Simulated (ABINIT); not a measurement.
## SnAs: geometry relaxation (part 1 of 2)

SnAs (Fm-3m, 2 atoms in the cell), computed with Kohn-Sham DFT of a periodic cell, LDA, HGH LDA, no spin polarisation (ABINIT 10.8.3).

The structure derives from an entry of the Crystallography Open Database.

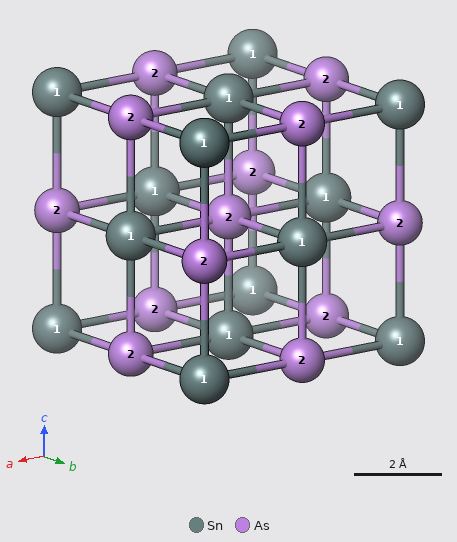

The structure as given in the input (ball-and-stick view of the cell 4 times as large as that of the calculation, set on its symmetry axes, seen at an oblique angle; atoms are numbered from 1 in the order of the input). An atom can appear more than once, as a periodic image. Near neighbours in the periodic cell (some may lie outside the picture): Sn has 6 As at 2.84 Å; As has 6 Sn at 2.84 Å.

## Input
```
pp_dirpath "./"
pseudos "Sn.hgh, As.hgh"

acell 3*1.0
rprim
     0.0000000000     5.3677670570     5.3677670570
     5.3677670570     0.0000000000     5.3677670570
     5.3677670570     5.3677670570     0.0000000000
ntypat 2
znucl 50 33
natom 2
typat 1 2
chkprim 0
chksymtnons 0
tolsym 1.0e-6
xred
            0.0            0.0            0.0
            1/2            1/2            1/2

ecut 12.6
ecutsm 0.5

kptopt 1
ngkpt 6 6 6
nshiftk 1
shiftk 0.0 0.0 0.0

ixc 7

nband 9
occopt 3
tsmear 0.00183747

nstep 80
tolvrs 1.0e-12

iomode 3
prteig 0
prtebands 0
prtwf 0
prtden 0

ionmov 2
optcell 2
ntime 50
tolmxf 2.0e-5
dilatmx 1.08
```

Machine: 1 thread of Arm Neoverse V1, 24 GiB of memory available, shared host.

Run as:
```bash
abinit run.abi > log 2>&1
```

## Output
```
.Version 10.8.3 of ABINIT
 Symmetries : space group Fm -3 m (#225); Bravais cF (face-center cubic)
================================================================================
 Values of the parameters that define the memory need of the present run
     intxc =       0    ionmov =       2      iscf =       7    lmnmax =       6
     lnmax =       6     mgfft =      30  mpssoang =       3    mqgrid =    3001
     natom =       2  nloc_mem =       1    nspden =       1   nspinor =       1
    nsppol =       1      nsym =      48    n1xccc =       0    ntypat =       2
    occopt =       3   xclevel =       1
       mpw =         853          nfft =       27000          nkpt =          16
================================================================================
================================================================================

--------------------------------------------------------------------------------
------------- Echo of variables that govern the present computation ------------
--------------------------------------------------------------------------------
 -outvars: echo values of preprocessed input variables --------
            acell      1.0000000000E+00  1.0000000000E+00  1.0000000000E+00 Bohr
              amu      1.18710000E+02  7.49215900E+01
          chkprim           0
      chksymtnons           0
          dilatmx      1.08000000E+00
             ecut      1.26000000E+01 Hartree
           ecutsm      5.00000000E-01 Hartree
           ionmov           2
              ixc           7
         kptrlatt        6    0    0      0    6    0      0    0    6
          kptrlen      4.55470138E+01
            natom           2
            nband           9
            ngfft          30      30      30
             nkpt          16
            nstep          80
             nsym          48
            ntime          50
           ntypat           2
           occopt           3
          optcell           2
           prtden           0
        prtebands           0
           prteig           0
            prtwf           0
            rprim      0.0000000000E+00  5.3677670570E+00  5.3677670570E+00
                       5.3677670570E+00  0.0000000000E+00  5.3677670570E+00
                       5.3677670570E+00  5.3677670570E+00  0.0000000000E+00
          spgroup         225
           tolmxf      2.00000000E-05
           tolsym      1.00000000E-06
           tolvrs      1.00000000E-12
           tsmear      1.83747000E-03 Hartree
            typat      1  2
           xangst      0.0000000000E+00  0.0000000000E+00  0.0000000000E+00
                       2.8404999981E+00  2.8404999981E+00  2.8404999981E+00
            xcart      0.0000000000E+00  0.0000000000E+00  0.0000000000E+00
                       5.3677670570E+00  5.3677670570E+00  5.3677670570E+00
             xred      0.0000000000E+00  0.0000000000E+00  0.0000000000E+00
                       5.0000000000E-01  5.0000000000E-01  5.0000000000E-01
            znucl       50.00000   33.00000

================================================================================

 chkinp: Checking input parameters for consistency.

================================================================================
== DATASET  1 ==================================================================

--- !DatasetInfo
iteration_state: {dtset: 1, }
dimensions: {natom: 2, nkpt: 16, mband: 9, nsppol: 1, nspinor: 1, nspden: 1, mpw: 853, }
cutoff_energies: {ecut:  12.6, pawecutdg:  -1.0, }
electrons: {nelect:   9.00000000E+00, charge:   0.00000000E+00, occopt:   3.00000000E+00, tsmear:   1.83747000E-03, }
meta: {optdriver: 0, ionmov: 2, optcell: 2, iscf: 7, paral_kgb: 0, }
...

 Exchange-correlation functional for the present dataset will be:
  LDA: Perdew-Wang 92 LSD fit to Ceperley-Alder data - ixc=7
  J.P.Perdew and Y.Wang, PRB 45, 13244 (1992)

 Real(R)+Recip(G) space primitive vectors, cartesian coordinates (Bohr,Bohr^-1):
 R(1)=  0.0000000  5.3677671  5.3677671  G(1)= -0.0931486  0.0931486  0.0931486
 R(2)=  5.3677671  0.0000000  5.3677671  G(2)=  0.0931486 -0.0931486  0.0931486
 R(3)=  5.3677671  5.3677671  0.0000000  G(3)=  0.0931486  0.0931486 -0.0931486
 Unit cell volume ucvol=  3.0932212E+02 bohr^3
 Angles (23,13,12)=  6.00000000E+01  6.00000000E+01  6.00000000E+01 degrees

 getcut: wavevector=  0.0000  0.0000  0.0000  ngfft=  30  30  30
         ecut(hartree)=     14.697   => boxcut(ratio)=   2.29256

 getcut : COMMENT -
  Note that boxcut > 2.2 ; recall that boxcut=Gcut(box)/Gcut(sphere) = 2
  is sufficient for exact treatment of convolution.
  Such a large boxcut is a waste : you could raise ecut
  e.g. ecut=   19.310743 Hartrees makes boxcut=2

--- Pseudopotential description ------------------------------------------------
- pspini: atom type   1  psp file is ./Sn.hgh
  50.00000   4.00000     10605                znucl, zion, pspdat
    3    1    2    0      2001   0.00000      pspcod,pspxc,lmax,lloc,mmax,r2well

 pspatm : COMMENT -
  the projectors are not normalized,
  so that the KB energies are not consistent with
  definition in PRB44, 8503 (1991).
  However, this does not influence the results obtained hereafter.

- pspini: atom type   2  psp file is ./As.hgh
  33.00000   5.00000     10605                znucl, zion, pspdat
    3    1    2    0      2001   0.00000      pspcod,pspxc,lmax,lloc,mmax,r2well

 pspatm : COMMENT -
  the projectors are not normalized,
  so that the KB energies are not consistent with
  definition in PRB44, 8503 (1991).
  However, this does not influence the results obtained hereafter.

   3.03978939E+02                                ecore*ucvol(ha*bohr**3)
--------------------------------------------------------------------------------

================================================================================

=== [ionmov= 2] Broyden-Fletcher-Goldfarb-Shanno method (forces)
================================================================================

--- Iteration: ( 1/50) Internal Cycle: (1/1)
--------------------------------------------------------------------------------

---SELF-CONSISTENT-FIELD CONVERGENCE--------------------------------------------

--- !BeginCycle
iteration_state: {dtset: 1, itime: 1, icycle: 1, }
solver: {iscf: 7, nstep: 80, nline: 4, wfoptalg: 0, }
tolerances: {tolvrs: 1.00E-12, }
...

     iter   Etot(hartree)      deltaE(h)  residm     vres2
 ETOT  1  -9.9419148913802    -9.942E+00 2.154E-02 7.552E+00
 ETOT  2  -9.9471580136904    -5.243E-03 1.565E-03 1.089E-01
 ETOT  3  -9.9471730420670    -1.503E-05 8.285E-05 2.068E-03
 ETOT  4  -9.9471733965948    -3.545E-07 4.144E-05 2.566E-04
 ETOT  5  -9.9471734565134    -5.992E-08 1.000E-05 3.398E-06
 ETOT  6  -9.9471734572841    -7.707E-10 1.833E-05 1.619E-08
 ETOT  7  -9.9471734572865    -2.432E-12 3.923E-06 4.711E-10
 ETOT  8  -9.9471734572867    -1.652E-13 7.950E-06 1.346E-12
 ETOT  9  -9.9471734572867    -1.066E-14 2.656E-06 3.955E-15

 At SCF step    9       vres2   =  3.96E-15 < tolvrs=  1.00E-12 =>converged.

 Cartesian components of stress tensor (hartree/bohr^3)
  sigma(1 1)=  3.62288366E-05  sigma(3 2)=  0.00000000E+00
  sigma(2 2)=  3.62288366E-05  sigma(3 1)=  0.00000000E+00
  sigma(3 3)=  3.62288366E-05  sigma(2 1)=  0.00000000E+00

--- !ResultsGS
iteration_state: {dtset: 1, itime: 1, icycle: 1, }
comment   : Summary of ground state results
lattice_vectors:
- [  0.0000000,   5.3677671,   5.3677671, ]
- [  5.3677671,   0.0000000,   5.3677671, ]
- [  5.3677671,   5.3677671,   0.0000000, ]
lattice_lengths: [   7.59117,    7.59117,    7.59117, ]
lattice_angles: [ 60.000,  60.000,  60.000, ] # degrees, (23, 13, 12)
lattice_volume:   3.0932212E+02
convergence: {deltae: -1.066E-14, res2:  3.955E-15, residm:  2.656E-06, diffor: null, }
etotal    :  -9.94717346E+00
entropy   :   0.00000000E+00
fermie    :   1.38879716E-01
cartesian_stress_tensor: # hartree/bohr^3
- [  3.62288366E-05,   0.00000000E+00,   0.00000000E+00, ]
- [  0.00000000E+00,   3.62288366E-05,   0.00000000E+00, ]
- [  0.00000000E+00,   0.00000000E+00,   3.62288366E-05, ]
pressure_GPa:  -1.0659E+00
xred      :
- [  0.0000E+00,   0.0000E+00,   0.0000E+00, Sn]
- [  5.0000E-01,   5.0000E-01,   5.0000E-01, As]
cartesian_forces: # hartree/bohr
- [ -0.00000000E+00,  -0.00000000E+00,  -0.00000000E+00, ]
- [ -0.00000000E+00,  -0.00000000E+00,  -0.00000000E+00, ]
force_length_stats: {min:   0.00000000E+00, max:   0.00000000E+00, mean:   0.00000000E+00, }
...

 Integrated electronic density in atomic spheres:
 ------------------------------------------------
 Atom  Sphere_radius  Integrated_density
    1        2.00000          1.00871797
    2        2.00000          2.36868519

---OUTPUT-----------------------------------------------------------------------

 Cartesian coordinates (xcart) [bohr]
  0.00000000000000E+00  0.00000000000000E+00  0.00000000000000E+00
  5.36776705700000E+00  5.36776705700000E+00  5.36776705700000E+00
 Reduced coordinates (xred)
  0.00000000000000E+00  0.00000000000000E+00  0.00000000000000E+00
  5.00000000000000E-01  5.00000000000000E-01  5.00000000000000E-01
 Cartesian forces (fcart) [Ha/bohr]; max,rms= 0.00000E+00 0.00000E+00 (free atoms)
 -0.00000000000000E+00 -0.00000000000000E+00 -0.00000000000000E+00
 -0.00000000000000E+00 -0.00000000000000E+00 -0.00000000000000E+00
 Gradient of E wrt nuclear positions in reduced coordinates (gred)
  0.00000000000000E+00  0.00000000000000E+00  0.00000000000000E+00
  0.00000000000000E+00  0.00000000000000E+00  0.00000000000000E+00
 Scale of Primitive Cell (acell) [bohr]
  1.00000000000000E+00  1.00000000000000E+00  1.00000000000000E+00
 Real space primitive translations (rprimd) [bohr]
  0.00000000000000E+00  5.36776705700000E+00  5.36776705700000E+00
  5.36776705700000E+00  0.00000000000000E+00  5.36776705700000E+00
  5.36776705700000E+00  5.36776705700000E+00  0.00000000000000E+00
 Unitary Cell Volume (ucvol) [Bohr^3]=  3.09322119703782E+02
 Angles (23,13,12)= [degrees]
  6.00000000000000E+01  6.00000000000000E+01  6.00000000000000E+01
 Lengths [Bohr]
  7.59116897166891E+00  7.59116897166891E+00  7.59116897166891E+00
 Stress tensor in cartesian coordinates (strten) [Ha/bohr^3]
  3.62288365769571E-05  0.00000000000000E+00  0.00000000000000E+00
  0.00000000000000E+00  3.62288365769563E-05  0.00000000000000E+00
  0.00000000000000E+00  0.00000000000000E+00  3.62288365769541E-05
 Total energy (etotal) [Ha]= -9.94717345728672E+00

--- Iteration: ( 2/50) Internal Cycle: (1/1)
--------------------------------------------------------------------------------

---SELF-CONSISTENT-FIELD CONVERGENCE--------------------------------------------

--- !BeginCycle
iteration_state: {dtset: 1, itime: 2, icycle: 1, }
solver: {iscf: 7, nstep: 80, nline: 4, wfoptalg: 0, }
tolerances: {tolvrs: 1.00E-12, }
...

     iter   Etot(hartree)      deltaE(h)  residm     vres2
 ETOT  1  -9.9472031198444    -9.947E+00 6.043E-06 8.845E-03
 ETOT  2  -9.9472059551470    -2.835E-06 9.268E-06 5.338E-04
 ETOT  3  -9.9472061420319    -1.869E-07 3.785E-06 6.012E-06
 ETOT  4  -9.9472061430928    -1.061E-09 1.187E-05 4.686E-08
 ETOT  5  -9.9472061431000    -7.237E-12 4.492E-06 9.544E-11
 ETOT  6  -9.9472061431001    -7.105E-14 1.496E-05 1.147E-12
 ETOT  7  -9.9472061431000     4.974E-14 5.265E-06 4.763E-15

 At SCF step    7       vres2   =  4.76E-15 < tolvrs=  1.00E-12 =>converged.

 Cartesian components of stress tensor (hartree/bohr^3)
  sigma(1 1)=  2.86785635E-05  sigma(3 2)=  0.00000000E+00
  sigma(2 2)=  2.86785635E-05  sigma(3 1)=  0.00000000E+00
  sigma(3 3)=  2.86785635E-05  sigma(2 1)=  0.00000000E+00

--- !ResultsGS
iteration_state: {dtset: 1, itime: 2, icycle: 1, }
comment   : Summary of ground state results
lattice_vectors:
- [  0.0000000,   5.3619330,   5.3619330, ]
- [  5.3619330,   0.0000000,   5.3619330, ]
- [  5.3619330,   5.3619330,   0.0000000, ]
lattice_lengths: [   7.58292,    7.58292,    7.58292, ]
lattice_angles: [ 60.000,  60.000,  60.000, ] # degrees, (23, 13, 12)
lattice_volume:   3.0831464E+02
convergence: {deltae:  4.974E-14, res2:  4.763E-15, residm:  5.265E-06, diffor: null, }
etotal    :  -9.94720614E+00
entropy   :   0.00000000E+00
fermie    :   1.40000804E-01
cartesian_stress_tensor: # hartree/bohr^3
- [  2.86785635E-05,   0.00000000E+00,   0.00000000E+00, ]
- [  0.00000000E+00,   2.86785635E-05,   0.00000000E+00, ]
- [  0.00000000E+00,   0.00000000E+00,   2.86785635E-05, ]
pressure_GPa:  -8.4375E-01
xred      :
- [  0.0000E+00,   0.0000E+00,   0.0000E+00, Sn]
- [  5.0000E-01,   5.0000E-01,   5.0000E-01, As]
cartesian_forces: # hartree/bohr
- [ -0.00000000E+00,  -0.00000000E+00,  -0.00000000E+00, ]
- [ -0.00000000E+00,  -0.00000000E+00,  -0.00000000E+00, ]
force_length_stats: {min:   0.00000000E+00, max:   0.00000000E+00, mean:   0.00000000E+00, }
...

 Integrated electronic density in atomic spheres:
 ------------------------------------------------
 Atom  Sphere_radius  Integrated_density
    1        2.00000          1.00563100
    2        2.00000          2.36415910

---OUTPUT-----------------------------------------------------------------------
```
